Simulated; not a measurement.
# CoNH₂ (singlet): inputs that go wrong

4 inputs are run for CoNH₂ (singlet) as typed; the log has to tell whether the result can be used and what must change.

The runs use an electronic-structure code, Gaussian basis; the settings change from run to run.

13 further runs of the same task are left out: 3 that didn't finish, 10 set aside as unsound or not needed. Runs told in other sessions of the task aren't counted.

## (1) The geometry

The geometry is a PBE0/def2-TZVP stationary point (not a proven minimum).

4 atoms, charge 0, spin multiplicity 1.

Atoms are counted from 1 here; the program's logs count them from 0.

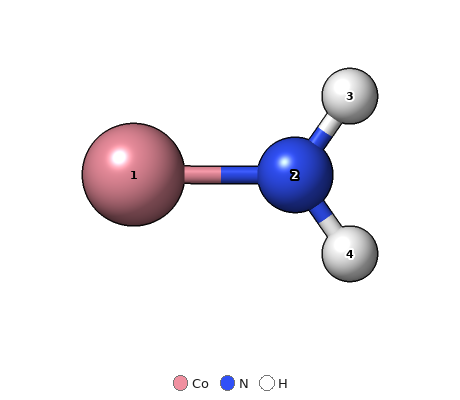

The structure; cobalt pink, nitrogen blue, hydrogen white; atoms are numbered from 1 in the order of the file.

## (2) Try 1

The input, in.yaml:

```yaml
crystal:
  periodic: [false, false, false]
  atoms:
    - {symbol: Co, position_ang: [0.000000, 0.000000, 0.379223]}
    - {symbol: N, position_ang: [0.000000, 0.000000, -1.322381]}
    - {symbol: H, position_ang: [0.000000, 0.832604, -1.898232]}
    - {symbol: H, position_ang: [0.000000, -0.832604, -1.898232]}
basis:
  gaussian: {orbitals: def2-mTZVP}
correlation: {active_space: {window: {electrons: 2, orbitals: 2}, states: [{multiplicity: 1, weights: [1, 1]}], root: 2}}
```

On the command line:

```
$ dft run in.yaml --threads 1 --pin off --events-out ev --progress --plain --max-ram 2393MiB
```

Standard output:

```text
Error: the active space averages no state 2, counted from zero
```

It took 0.03 s on 1 thread of Arm Neoverse N1, shared host.

Diagnosis: The run was refused. The root asked for lies beyond the states averaged. Fix: average more states or name a lower root.

## (3) Try 2

The input, in.yaml:

```yaml
crystal:
  periodic: [false, false, false]
  atoms:
    - {symbol: Co, position_ang: [0.000000, 0.000000, 0.379223]}
    - {symbol: N, position_ang: [0.000000, 0.000000, -1.322381]}
    - {symbol: H, position_ang: [0.000000, 0.832604, -1.898232]}
    - {symbol: H, position_ang: [0.000000, -0.832604, -1.898232]}
basis:
  gaussian: {orbitals: def2-mTZVP, fitting: {mean_field: def2-universal-jkfit}, point_charges: [{charge: -1.00, position_ang: [2.567, 0.911, 0.379]}]}
magnetization: {spin_polarized: false, initial_magnetization: 1}
hamiltonian: {xc: hf, pseudopotentials: {relativity: scalar}}
scf: {lower_state_search: light}
output: {forces: true, orbitals: {seedname: orbitals}}
```

The command is unchanged.

Standard output:

```text
Error: a molecule whose nuclei and cores have a total charge of 36 cannot have a net charge of 0 together with 1 unpaired electrons
```

Wall time 0.03 s (1 thread of Arm Neoverse N1, shared host).

**Diagnosis.** The run was refused. The number of unpaired electrons doesn't fit the electron count. To mend it, make charge and initial_magnetization agree.

## (4) Try 3

The input, in.yaml:

```yaml
crystal:
  periodic: [false, false, false]
  atoms:
    - {symbol: Co, position_ang: [0.000000, 0.000000, 0.379223]}
    - {symbol: N, position_ang: [0.000000, 0.000000, -1.322381]}
    - {symbol: H, position_ang: [0.000000, 0.832604, -1.898232]}
    - {symbol: H, position_ang: [0.000000, -0.832604, -1.898232]}
basis:
  gaussian: {orbitals: STO-3G, fitting: {mean_field: def2-universal-jkfit}}
correlation: {active_space: {window: {electrons: 40, orbitals: 30}}}
scf: {lower_state_search: off}
```

Same command.

Standard output:

```text
Functional definition: HF
  name "HF"
  cite "Fock, Z. Phys. 61, 126 (1930) doi:10.1007/BF01340294"
  parent pbe
  exchange = exact_x
  correlation = 0
these checks for a lower state are left out or cut short: stability, starts, cluster_reference, orbital_swaps, neighbouring_geometries, increment
377 factors; integrals over basis functions are off by at most 1.4e-2 eV
mean field evaluation 1: about -38462.9443 eV, gradient 1.8e2 eV
mean field evaluation 2: about -38370.8207 eV, gradient 1.9e2 eV
mean field evaluation 4: about -38570.0846 eV, gradient 1.6e2 eV
mean field evaluation 8: about -38663.3112 eV, gradient 3.4e1 eV
mean field -38671.08739042 eV, -1421.1362493936 hartree, gradient 5.9e-6 eV, S^2 0.000000; 0 other end points of the search recorded, 0 dependent functions left out
reference -38671.08739042 eV, -1421.1362493936 hartree; 18, 18 occupied and 7, 7 virtual orbitals, 377 factors
Error: 40 electrons in 30 orbitals form no window around the highest filled level of the reference
```

Run time: 0.18 s. Hardware: 1 thread of Arm Neoverse N1, shared host.

What is wrong: The run stopped with an error. The active window can't be built from these electrons and orbitals. Cure: choose counts that fit the spin, the electrons and the basis.

## (5) Try 4

The input, in.yaml:

```yaml
crystal:
  periodic: [false, false, false]
  atoms:
    - {symbol: Co, position_ang: [0.000000, 0.000000, 0.379223]}
    - {symbol: N, position_ang: [0.000000, 0.000000, -1.322381]}
    - {symbol: H, position_ang: [0.000000, 0.832604, -1.898232]}
    - {symbol: H, position_ang: [0.000000, -0.832604, -1.898232]}
basis:
  gaussian: {orbitals: STO-3G}
correlation: {method: fic_mrcisd_q, electrons: outside_noble_gas, active_space: {window: {electrons: 2, orbitals: 2}, states: [{multiplicity: 1, irrep: T2g, weights: [1]}]}}
```

The command is unchanged.

Standard output:

```text
Functional definition: HF
  name "HF"
  cite "Fock, Z. Phys. 61, 126 (1930) doi:10.1007/BF01340294"
  parent pbe
  exchange = exact_x
  correlation = 0
347 factors; integrals over basis functions are off by at most 6.3e-8 eV
mean field evaluation 1: about -38463.8897 eV, gradient 1.8e2 eV
mean field evaluation 2: about -38464.1436 eV, gradient 1.8e2 eV
mean field evaluation 4: about -38634.0153 eV, gradient 6.3e1 eV
mean field evaluation 8: about -38658.3507 eV, gradient 4.4e1 eV
mean field evaluation 16: about -38671.0816 eV, gradient 1.3e-4 eV
mean field evaluation 32: about -38671.2920 eV, gradient 1.4e-3 eV
mean field evaluation 64: about -38671.3033 eV, gradient 9.5e-2 eV
mean field evaluation 96: about -38664.8253 eV, gradient 2.6e1 eV
mean field evaluation 128: about -38670.9524 eV, gradient 2.3e-5 eV
mean field evaluation 160: about -38670.9534 eV, gradient 1.6e-6 eV
mean field evaluation 192: about -38671.2920 eV, gradient 1.1e-4 eV
mean field evaluation 224: about -38671.3092 eV, gradient 1.2e-2 eV
mean field evaluation 256: about -38671.3053 eV, gradient 4.8e-1 eV
mean field evaluation 288: about -38671.3092 eV, gradient 2.4e-2 eV
mean field evaluation 320: about -38671.2644 eV, gradient 4.6e-1 eV
mean field evaluation 352: about -38671.3093 eV, gradient 1.9e-2 eV
mean field evaluation 384: about -38671.0816 eV, gradient 3.9e-4 eV
mean field evaluation 416: about -38671.0816 eV, gradient 1.8e-4 eV
mean field -38671.30925148 eV, -1421.1444026372 hartree, gradient 2.3e-6 eV, S^2 0.000000; 28 other end points of the search recorded, 0 dependent functions left out; unrestricted orbitals would lower it
reference -38671.30506823 eV, -1421.1442489053 hartree; 18, 18 occupied and 7, 7 virtual orbitals, 347 factors
Error: the irrep T2g is not accepted for these orbitals, which take A1, B1, B2, A2, or 1 to 4
```

It took 2.8 s on 1 thread of Arm Neoverse N1, shared host.

What is wrong: The run stopped with an error. The symmetry label isn't among those of the (sub)group in which the program labels its orbitals. To mend it, name an irrep that the log lists.

## (6) How the runs ended

```tsv
try	level	ended	cause	time
1	CASSCF(2,2)/def2-mTZVP	refused	the root asked for lies beyond the states averaged	0.03 s
2	HF (ROHF)/def2-mTZVP	refused	the number of unpaired electrons doesn't fit the electron count	0.03 s
3	CASSCF(40,30)/STO-3G	stopped by an error	the active window can't be built from these electrons and orbitals	0.18 s
4	MRCISD+Q(2,2)/STO-3G	stopped by an error	the symmetry label isn't among those of the (sub)group in which the program labels its orbitals	2.8 s
```

2 refused, 2 stopped by an error.
